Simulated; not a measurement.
Single-point calculation, with input and output: W4S8F

The run: single-point calculation of W4S8F (slab, 13 atoms in the cell). Method and program: DFT, PBE, dispersion d3bj, plane waves, PAW, spin-polarised.

The structure derives from an entry of the Crystallography Open Database.

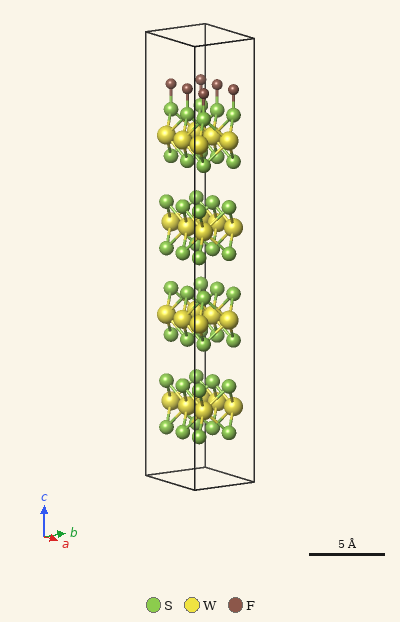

Figure 1. The input geometry (ball-and-stick view of the 3 × 2 repeat of the cell, with the vacuum cut short, seen slightly off an axis). An atom can appear more than once, as a periodic image.

The input
```yaml
crystal:
  lattice:
    - [3.1542061837, 0.0, 0.0]
    - [-1.5771030919, 2.7316226839, 0.0]
    - [0.0, 0.0, 40.359261466]
  atoms:
    - { symbol: S, position: [0.6666666667, 0.3333333333, 0.2106084129] }
    - { symbol: W, position: [0.3333333333, 0.6666666667, 0.2496254531] }
    - { symbol: S, position: [0.6666666667, 0.3333333333, 0.2886424933] }
    - { symbol: S, position: [0.3333333333, 0.6666666667, 0.3610064706] }
    - { symbol: W, position: [0.6666666667, 0.3333333333, 0.4000235108] }
    - { symbol: S, position: [0.3333333333, 0.6666666667, 0.439040551] }
    - { symbol: S, position: [0.6666666667, 0.3333333333, 0.5112871348] }
    - { symbol: W, position: [0.3333333333, 0.6666666667, 0.5503024528] }
    - { symbol: S, position: [0.6666666667, 0.3333333333, 0.589330649] }
    - { symbol: S, position: [0.3333333333, 0.6666666667, 0.6611304984] }
    - { symbol: W, position: [0.6666666667, 0.3333333333, 0.7010425486] }
    - { symbol: S, position: [0.3333333333, 0.6666666667, 0.7392737932] }
    - { symbol: F, position: [0.3333333333, 0.6666666667, 0.7822782638], spin: -1.0 }
basis:
  ecutwfc: 420
kpoints:
  mp_grid: { grid: [9, 9, 1] }
hamiltonian:
  xc: pbe
  dispersion: d3bj
scf:
  occupations: { method: fermi_dirac, width: 0.01 }
output:
  forces: true
  eigenvalues: true
magnetization:
  spin_polarized: true
efield:
  axis: 3
  dipole_correction: true
  ramp_width: 0.04
```

Machine: 2 threads of Intel Xeon (Sapphire Rapids), 32 GiB of memory available, shared host.

Launch command:
```bash
dft run input.yaml --threads 2 --pin off --max-ram 5120MiB --backend cpu --events-out ev --progress --plain --runs-dir out
```

The program's output
```
Engine: dft, x86_64-unknown-linux-gnu
Pseudopotentials: kind: paw
Pseudopotential: S, paw, valence charge 6, recommended cutoff 420 eV (normal), S.paw
Pseudopotential: W, paw, valence charge 14, recommended cutoff 420 eV (normal), W.paw
Pseudopotential: F, paw, valence charge 7, recommended cutoff 420 eV (normal), F.paw
Functional definition: PBE
  parameter kappa = 0.804
  parameter beta = 0.06672455060314922
  exchange = pbe_x(kappa = kappa, mu = beta*pi^2/3)
  correlation = pbe_c(beta = beta)
Crystal: 13 atoms, lattice volume = 347.739 Å³
Basis set: ecut = 420 eV, 6711 PW (Γ), exchange–correlation on 48×48×540 points (8 copies of the dense FFT grid, shifted against one another)
Bands: 69, of which v1, the nominal top of the filled ones, is band 56 counted from 1 (55 counted from 0)
Symmetry: 6 space group operations
k-points: 12 of 81 (time reversal used)
Non-local potential: S, projectors of the file, l = 0: 2, l = 1: 2, l = 2: 2
Non-local potential: W, projectors of the file, l = 0: 3, l = 1: 2, l = 2: 2, l = 3: 1
Non-local potential: F, projectors of the file, l = 0: 2, l = 1: 2, l = 2: 1
PAW form: soft (Blöchl's): semilocal exchange-correlation on the pseudo side does not see the compensation charge
PAW one-centre angular grid: S, 110 points (default); XC on 64 Gauss nodes
PAW one-centre angular grid: W, 590 points (default); XC on 64 Gauss nodes
PAW one-centre angular grid: F, 110 points (default); XC on 64 Gauss nodes
Starting moments: Σ|m| = 1 μB on 1 of 13 sites
Initial wavefunctions: pseudopotential atomic-orbital guess
Functional: x = pbe(κ = 0.804, μ = 0.2195149727645171), c = pbe(β = 0.06672455060314922)
SCF iter   1: F=—  HF=-49577.114429 eV  |F-HF|=—  |Δ(HF+E_count)|=         —  Δρ=3.10e-2 (↑3.10e-2 ↓2.19e-2)  dr2=6.14e0  dr2_m=9.01e-1  M=-0.233 μB ∫|m|=0.296 μB  β_m=0.39  ethr=3.10e-3  p=-0.000 e·Å  D=-9.57e-8 V/Å  ΔV_dip=0.00 eV  dr2_dipole=2.93e-3  V_vac-E_F(+/−)=5.80/5.80 eV  ⟨swp⟩=8.4  Hψ=7876  notcnv=0  defer=4
Mixer restart at iter 1: flushing history
efield: sawtooth ramp at fractional position 0.9764 (placed from the atoms, in the widest stretch of the axis that holds none; the zero of the levels goes with the place), width 0.0400; the density the first Hamiltonian is built on has a dipole p = -0.000 e·Å; the dipole correction subtracts the counter field D = -9.57e-8 V/Å, which shifts the + side's vacuum level by +0.00 eV against the − side's; the planar-averaged density in the ramp window peaks in size at 1.2e-6 e/Å³
preconditioner: auto → Resta (q_TF=auto, 2.255 Å⁻¹)  ε∞=5.0  [insulator: Δε(μ)=0.070 eV  Ē_g=8.743 eV  σ=0.010 eV  W_gap=0.91  n_scr=28 (ndim 8)  ℏωp=17.5 eV  f_vac=0.366  D(μ)=1.30/eV (n_scr^D=10)  ε∞_Penn≈5.0  vacuum switching on, ρ_ref=5.5e-3 e/Å³]
spin=Collinear: Resta preconditioning applied to the charge; magnetization (m = ρ↑ − ρ↓) channel mixes plain (no charge-response kernel on spin).
SCF iter   2: F=—  HF=-49576.635348 eV  |F-HF|=—  |Δ(HF+E_count)|=   4.79e-1  Δρ=1.90e-2 (↑1.90e-2 ↓1.49e-2)  dr2=2.46e0  dr2_m=3.77e-1  M=-0.234 μB ∫|m|=0.283 μB  β_m=0.61  ethr=3.10e-3  p=0.002 e·Å  D=1.28e-3 V/Å  ΔV_dip=-0.05 eV  dr2_dipole=1.68e-2  V_vac-E_F(+/−)=5.96/6.01 eV  ⟨swp⟩=2.0  Hψ=2773  notcnv=0  defer=184  κ⁻¹=1.0e0(r=1)
density mixer auto → broyden: gapped, with many states about μ (density of states about μ 0.29 of a free-electron gas's, 28 screened modes)
SCF iter   3: F=—  HF=-49576.387259 eV  |F-HF|=—  |Δ(HF+E_count)|=   2.48e-1  Δρ=7.06e-3 (↑6.90e-3 ↓7.06e-3)  dr2=6.21e-1  dr2_m=2.64e-2  M=-0.234 μB ∫|m|=0.263 μB  β_m=0.30  ethr=2.22e-3  p=-0.031 e·Å  D=-1.64e-2 V/Å  ΔV_dip=0.66 eV  dr2_dipole=9.79e-3  V_vac-E_F(+/−)=6.36/5.70 eV  ⟨swp⟩=2.0  Hψ=2658  notcnv=0  defer=184  κ⁻¹=1.1e-1(r=2)
SCF iter   4: F=—  HF=-49576.273579 eV  |F-HF|=—  |Δ(HF+E_count)|=   1.14e-1  Δρ=3.14e-3 (↑3.14e-3 ↓2.76e-3)  dr2=8.16e-2  dr2_m=8.67e-3  M=-0.235 μB ∫|m|=0.246 μB  β_m=0.36  ethr=5.60e-4  p=-0.067 e·Å  D=-3.47e-2 V/Å  ΔV_dip=1.40 eV  dr2_dipole=2.51e-3  V_vac-E_F(+/−)=6.77/5.37 eV  ⟨swp⟩=2.0  Hψ=2783  notcnv=0  defer=187  κ⁻¹=8.9e-3(r=3)
SCF iter   5: F=—  HF=-49576.270336 eV  |F-HF|=—  |Δ(HF+E_count)|=   3.24e-3  Δρ=1.96e-3 (↑1.96e-3 ↓1.66e-3)  dr2=2.82e-2  dr2_m=5.39e-3  M=-0.235 μB ∫|m|=0.243 μB  β_m=1.00  ethr=7.35e-5  p=-0.082 e·Å  D=-4.26e-2 V/Å  ΔV_dip=1.72 eV  dr2_dipole=8.80e-4  V_vac-E_F(+/−)=6.98/5.26 eV  ⟨swp⟩=2.1  Hψ=2451  notcnv=0  defer=187  κ⁻¹=3.8e-3(r=4)
SCF iter   6: F=—  HF=-49576.274470 eV  |F-HF|=—  |Δ(HF+E_count)|=   4.13e-3  Δρ=5.02e-4 (↑5.02e-4 ↓4.80e-4)  dr2=2.76e-3  dr2_m=4.52e-6  M=-0.234 μB ∫|m|=0.241 μB  β_m=1.00  ethr=2.54e-5  p=-0.102 e·Å  D=-5.29e-2 V/Å  ΔV_dip=2.13 eV  dr2_dipole=1.44e-5  V_vac-E_F(+/−)=7.25/5.12 eV  ⟨swp⟩=2.5  Hψ=2745  notcnv=0  defer=187  κ⁻¹=2.3e-4(r=5)
SCF iter   7: F=—  HF=-49576.275490 eV  |F-HF|=—  |Δ(HF+E_count)|=   1.02e-3  Δρ=2.93e-4 (↑2.72e-4 ↓2.93e-4)  dr2=1.31e-3  dr2_m=1.20e-6  M=-0.235 μB ∫|m|=0.241 μB  β_m=1.00  ethr=2.49e-6  p=-0.103 e·Å  D=-5.36e-2 V/Å  ΔV_dip=2.16 eV  dr2_dipole=4.54e-7  V_vac-E_F(+/−)=7.27/5.10 eV  ⟨swp⟩=2.0  Hψ=2449  notcnv=0  defer=187  κ⁻¹=9.2e-5(r=6)
SCF iter   8: F=—  HF=-49576.276196 eV  |F-HF|=—  |Δ(HF+E_count)|=   7.06e-4  Δρ=1.36e-4 (↑1.36e-4 ↓1.34e-4)  dr2=2.98e-4  dr2_m=5.29e-7  M=-0.234 μB ∫|m|=0.241 μB  β_m=1.00  ethr=1.18e-6  p=-0.105 e·Å  D=-5.48e-2 V/Å  ΔV_dip=2.21 eV  dr2_dipole=1.46e-6  V_vac-E_F(+/−)=7.29/5.08 eV  ⟨swp⟩=2.0  Hψ=2664  notcnv=0  defer=187  κ⁻¹=3.2e-5(r=7)
SCF iter   9: F=—  HF=-49576.276232 eV  |F-HF|=—  |Δ(HF+E_count)|=   3.64e-5  Δρ=5.14e-5 (↑5.03e-5 ↓5.14e-5)  dr2=3.52e-5  dr2_m=3.58e-8  M=-0.234 μB ∫|m|=0.241 μB  β_m=1.00  ethr=2.69e-7  p=-0.107 e·Å  D=-5.56e-2 V/Å  ΔV_dip=2.24 eV  dr2_dipole=9.89e-9  V_vac-E_F(+/−)=7.31/5.06 eV  ⟨swp⟩=2.5  Hψ=2675  notcnv=0  defer=187  κ⁻¹=4.5e-6(r=8)
SCF iter  10: F=—  HF=-49576.276262 eV  |F-HF|=—  |Δ(HF+E_count)|=   2.99e-5  Δρ=3.47e-5 (↑3.47e-5 ↓3.37e-5)  dr2=1.45e-5  dr2_m=1.03e-8  M=-0.234 μB ∫|m|=0.241 μB  β_m=1.00  ethr=3.17e-8  p=-0.107 e·Å  D=-5.58e-2 V/Å  ΔV_dip=2.25 eV  dr2_dipole=6.21e-7  V_vac-E_F(+/−)=7.31/5.06 eV  ⟨swp⟩=2.0  Hψ=2476  notcnv=0  defer=187  κ⁻¹=2.8e-6(r=8)
SCF iter  11: F=—  HF=-49576.276284 eV  |F-HF|=—  |Δ(HF+E_count)|=   2.21e-5  Δρ=1.55e-5 (↑1.55e-5 ↓1.44e-5)  dr2=3.41e-6  dr2_m=1.50e-8  M=-0.234 μB ∫|m|=0.241 μB  β_m=1.00  ethr=1.31e-8  p=-0.108 e·Å  D=-5.61e-2 V/Å  ΔV_dip=2.26 eV  dr2_dipole=1.64e-7  V_vac-E_F(+/−)=7.32/5.06 eV  ⟨swp⟩=2.0  Hψ=2581  notcnv=0  defer=187  κ⁻¹=8.4e-6(r=8)
SCF iter  12: F=—  HF=-49576.276286 eV  |F-HF|=—  |Δ(HF+E_count)|=   2.29e-6  Δρ=9.29e-6 (↑9.29e-6 ↓9.06e-6)  dr2=1.27e-6  dr2_m=1.53e-9  M=-0.234 μB ∫|m|=0.241 μB  β_m=1.00  ethr=3.07e-9  p=-0.108 e·Å  D=-5.62e-2 V/Å  ΔV_dip=2.27 eV  dr2_dipole=4.63e-8  V_vac-E_F(+/−)=7.32/5.05 eV  ⟨swp⟩=2.3  Hψ=2594  notcnv=0  defer=187  κ⁻¹=5.1e-6(r=8)
SCF iter  13: F=—  HF=-49576.276287 eV  |F-HF|=—  |Δ(HF+E_count)|=   2.25e-7  Δρ=3.92e-6 (↑3.92e-6 ↓3.79e-6)  dr2=2.32e-7  dr2_m=1.83e-9  M=-0.234 μB ∫|m|=0.241 μB  β_m=1.00  ethr=1.15e-9  p=-0.108 e·Å  D=-5.63e-2 V/Å  ΔV_dip=2.27 eV  dr2_dipole=1.91e-9  V_vac-E_F(+/−)=7.33/5.05 eV  ⟨swp⟩=2.0  Hψ=2309  notcnv=0  defer=187  κ⁻¹=1.8e-6(r=8)
SCF iter  14: F=—  HF=-49576.276287 eV  |F-HF|=—  |Δ(HF+E_count)|=   5.54e-8  Δρ=2.06e-6 (↑2.06e-6 ↓1.90e-6)  dr2=3.46e-8  dr2_m=5.76e-11  M=-0.234 μB ∫|m|=0.241 μB  β_m=1.00  ethr=2.09e-10  p=-0.108 e·Å  D=-5.63e-2 V/Å  ΔV_dip=2.27 eV  dr2_dipole=8.73e-11  V_vac-E_F(+/−)=7.33/5.05 eV  ⟨swp⟩=2.2  Hψ=2632  notcnv=0  defer=187  κ⁻¹=2.9e-6(r=8)
SCF iter  15: F=-49576.276287 eV  HF=-49576.276287 eV  |F-HF|=3.34e-9  |Δ(HF+E_count)|=   4.92e-8  Δρ=1.01e-6 (↑8.95e-7 ↓1.01e-6)  dr2=1.72e-8  dr2_m=3.53e-11  M=-0.234 μB ∫|m|=0.241 μB  ethr=3.11e-11  p=-0.108 e·Å  D=-5.63e-2 V/Å  ΔV_dip=2.27 eV  dr2_dipole=1.69e-9  V_vac-E_F(+/−)=7.33/5.05 eV  ⟨swp⟩=12.0  Hψ=8434  notcnv=0
SCF 1 converged in 15 iterations: F = -49576.276287 eV  dr2 = 1.72e-8
  greatest PAW one-centre occupation: 1.000 electrons in one spin orbital (limit 2), on the W atom at site 1 (counted from 0), in its partial waves of l = 0
```

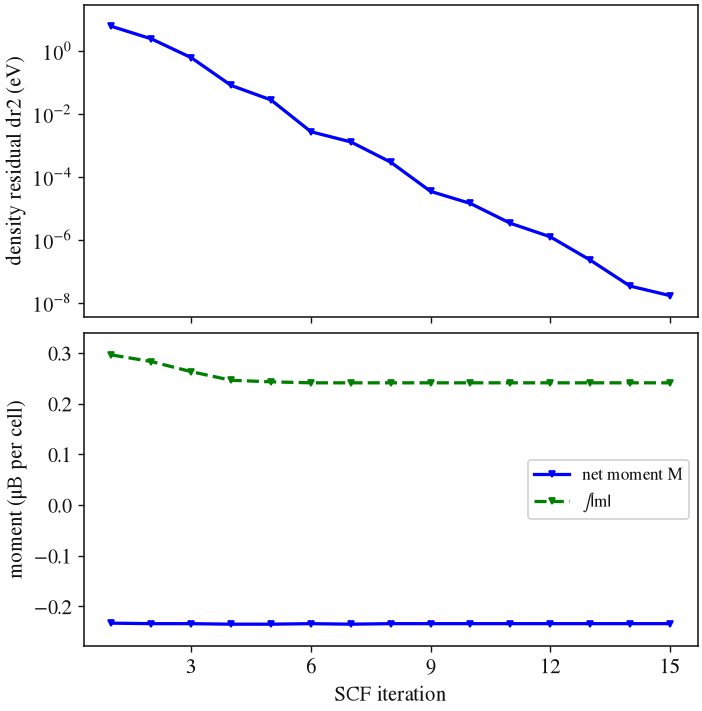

Figure 2. Convergence of the self-consistent field: density residual dr2 and magnetic moment against the SCF iteration. The residual falls at every step. The net moment stays at −0.2 μB per cell.

```
this state was not tested for a lower state beside it, because the mixer in use, unlike msr1, does not test its closes by its own steps (another_mixer; see scf.mixing.algorithm and scf.lower_state_search)
SCF converged after 15 iterations
Magnetization: -0.2345 μB (55.3828 up, 55.6172 down)
Absolute magnetization: 0.2411 μB (∫|ρ↑−ρ↓|, with the PAW one-centre terms)
Spin contamination: 0.0005 ħ² per cell (⟨S²⟩ above its minimum at these occupations)
Per-site moments (μB) at R_I (Å): [(-1.8877479823580373e-7, 0.9930902670062958), (-2.9156622011035014e-7, 0.9930902670062958), (-4.2900403159111714e-7, 0.9930902670062958), (-1.631265238509773e-6, 0.9930902670062952), (-1.0871519191213977e-5, 0.9930902670062952), (-7.335633089054805e-6, 0.9930902670062962), (-5.090495685900952e-5, 0.9930715136924039), (-0.0008661751110565488, 0.9930715136924039), (-0.00043055017854797385, 0.993211757961716), (-0.008478330555281955, 1.0028996337728333), (-0.04108558313898275, 0.9845832329687534), (-0.03543585796518394, 0.715946827675329), (-0.05742419829437101, 0.715946827675329)]
Free energy (F): -49576.276287 eV
Harris-Foulkes:  -49576.276287 eV  (|F-HF|=3.34e-9)
Internal energy: -49576.274391 eV  (E = F + TS)
E sigma→0 (E₀):  -49576.275339 eV
Entropy (-TS):   -0.001896 eV (-0.146 meV/atom)
Fermi energy:    5.025084 eV
Dipole field:    D = -0.056286 V/Å  (p = -0.108167 e·Å, saw-weighted, corrected)
Work function:   Φ+ = 7.3261 eV   Φ− = 5.0544 eV
Levels:          The Fermi level and band energies are counted from a zero that moves with the ramp; work functions are not
--- Per-component energies (eV) ---
  E_band       = -1488.808299
  E_kinetic    = 2874.968703
  E_local      = -127983.991893  (includes V_loc(G=0)·N_el)
  E_nonlocal   = 303.192912
  E_hartree    = 62843.578099
  E_xc         = -1929.272150
  E_vxc        = -1763.714252  (∫ρ·V_xc dr)
  E_paw        = -39252.556215  (= ΣΔE_a)
  E_vpaw       = -605.928977  (= ΣTr[D̂ρ^β])
  E_aug_tail   = 0.001761  (compensation charges beyond the density's cutoff)
  E_efield     = 0.003044  (sawtooth field / dipole correction)
  E_vefield    = -0.478749  (∫n·V_field dr)
  E_ewald      = 53572.742373
  E_disp       = -4.941025  (pairwise vdW)
  E_smearing   = -0.001896  (= −TS)
  E_closure    = -0.000000  (closes the sum)
  Σ components = -49576.276287   (vs F -49576.276287, Δ=0.00e0)
--- Forces (eV/Å), atoms counted from 1 ---
  atom   1  S      0.00000000     0.00000000    -0.05091878
  atom   2  W      0.00000000    -0.00000000     0.03073063
  atom   3  S      0.00000000     0.00000000     0.01542070
  atom   4  S      0.00000000    -0.00000000     0.00149123
  atom   5  W     -0.00000000     0.00000000     0.00084705
  atom   6  S     -0.00000000     0.00000000    -0.00202282
  atom   7  S      0.00000000    -0.00000000    -0.00269513
  atom   8  W      0.00000000    -0.00000000     0.00553117
  atom   9  S     -0.00000000    -0.00000000    -0.00059359
  atom  10  S      0.00000000    -0.00000000    -0.00895249
  atom  11  W      0.00000000    -0.00000000     0.01421279
  atom  12  S      0.00000000    -0.00000000    -0.00373828
  atom  13  F     -0.00000000     0.00000000     0.00069654
  max |Σ_I F_I| component: 9.03e-6 eV/Å
--- Band table (eV; the first three rows and the last of 24) ---
  k-point 0 ↑: bands = ["-69.7287", "-69.5301", "-69.5285", "-69.5253", "-34.0996", "-33.8310", "-33.8294", "-33.8274", "-33.8274", "-33.8260", "-33.6490", "-33.6490", "-33.6471", "-33.6471", "-33.6431", "-33.6431", "-18.9269", "-10.8698", "-10.6076", "-10.5071", "-10.4043", "-9.2649", "-9.0250", "-8.8282", "-8.6696", "-3.2834", "-2.5455", "-2.1539", "-1.7124", "-0.3648", "0.5915", "0.5915", "1.3599", "1.5469", "1.5469", "1.5556", "1.5556", "1.5667", "1.5667", "1.5785", "1.5785", "2.0039", "2.6368", "2.6368", "2.7562", "2.7825", "2.7825", "2.8100", "2.8100", "2.8336", "2.8336", "3.5070", "4.1901", "4.6816", "4.9714", "6.5399", "6.9900", "6.9900", "7.1993", "7.1993", "7.3016", "7.3016", "7.3061", "7.3061", "7.3287", "7.3287", "7.3875", "7.3875", "7.4679"]
  k-point 1 ↑: bands = ["-69.7265", "-69.5279", "-69.5263", "-69.5231", "-34.0916", "-33.8716", "-33.8377", "-33.8230", "-33.8215", "-33.8180", "-33.6929", "-33.6911", "-33.6870", "-33.6591", "-33.6573", "-33.6533", "-18.9067", "-10.6731", "-10.4000", "-10.3003", "-10.1969", "-9.1818", "-8.9383", "-8.7508", "-8.6011", "-3.1318", "-2.3056", "-1.9253", "-1.4791", "-0.3504", "0.1815", "0.5736", "1.0222", "1.0354", "1.0545", "1.0683", "1.2293", "1.5877", "1.7273", "1.7467", "1.7600", "1.7728", "1.9761", "2.1779", "2.3640", "2.4655", "2.4968", "2.5227", "2.8152", "2.8939", "3.1577", "3.6278", "4.1014", "4.4238", "4.5857", "6.0837", "6.8815", "6.9779", "7.0088", "7.0919", "7.1748", "7.1780", "7.2063", "7.2747", "7.2882", "7.2997", "7.3658", "7.3686", "7.4200"]
  k-point 2 ↑: bands = ["-69.7208", "-69.5222", "-69.5206", "-69.5174", "-34.0713", "-33.9821", "-33.8635", "-33.8028", "-33.8025", "-33.8013", "-33.8007", "-33.7979", "-33.7966", "-33.6848", "-33.6830", "-33.6790", "-18.8552", "-10.1437", "-9.8308", "-9.7363", "-9.6333", "-8.9492", "-8.7005", "-8.5411", "-8.4173", "-2.8080", "-1.7301", "-1.4119", "-1.0285", "-0.9205", "-0.2178", "-0.0186", "0.0281", "0.1297", "0.4396", "0.4437", "0.5578", "0.8006", "0.9533", "1.6344", "1.8223", "1.8491", "1.8788", "1.9001", "2.1795", "2.2490", "2.2795", "2.3021", "2.5371", "2.7154", "3.0032", "3.2600", "3.6071", "3.6741", "3.6903", "5.2599", "6.4529", "6.6778", "6.7334", "6.8995", "6.9322", "7.0028", "7.0979", "7.1948", "7.4390", "7.6486", "7.7987", "7.8963", "8.1039"]
  k-point 11 ↓: bands = ["-69.7320", "-69.5091", "-69.5070", "-69.5038", "-34.1416", "-34.1049", "-34.0449", "-33.9226", "-33.9201", "-33.9159", "-33.8869", "-33.8844", "-33.8803", "-33.7549", "-33.7525", "-33.7491", "-18.8515", "-8.8186", "-8.0181", "-7.9691", "-7.9618", "-7.9445", "-7.9052", "-7.8981", "-7.8715", "-2.4236", "-2.2060", "-1.8642", "-1.5639", "-1.4933", "-1.4192", "-1.1235", "-1.1153", "-1.0694", "-0.7357", "-0.2883", "-0.1725", "-0.1395", "-0.0765", "0.2909", "0.3187", "0.4968", "0.6533", "0.8701", "1.0486", "1.0567", "1.3190", "1.5566", "1.9495", "2.0216", "2.0674", "4.1127", "4.2851", "4.3724", "4.4562", "4.5775", "5.9895", "6.3159", "6.3191", "6.3258", "7.0689", "7.3747", "7.7986", "8.1867", "8.3438", "8.3622", "8.4358", "8.6785", "9.8709"]
```

Key numbers

```csv
quantity,value
outcome,converged
electrons treated,111
free energy,−49576.2763 eV
Fermi energy,5.025 eV
gap on the k-point mesh,none (metallic)
net moment of the cell,−0.23 μB
integrated absolute moment,0.24 μB
largest force (length of the vector),0.051 eV/Å
wall time,34 s (CPU time 66 s)
peak memory,0.96 GiB
```

Notes

Settings chosen away from the usual ones: scf.occupations.method set to fermi_dirac (from gaussian); scf.occupations.width set to 0.01 (from 0.05). Warnings of the run: the state was not tested for a lower one. Spin–orbit coupling is left out, which matters for W.
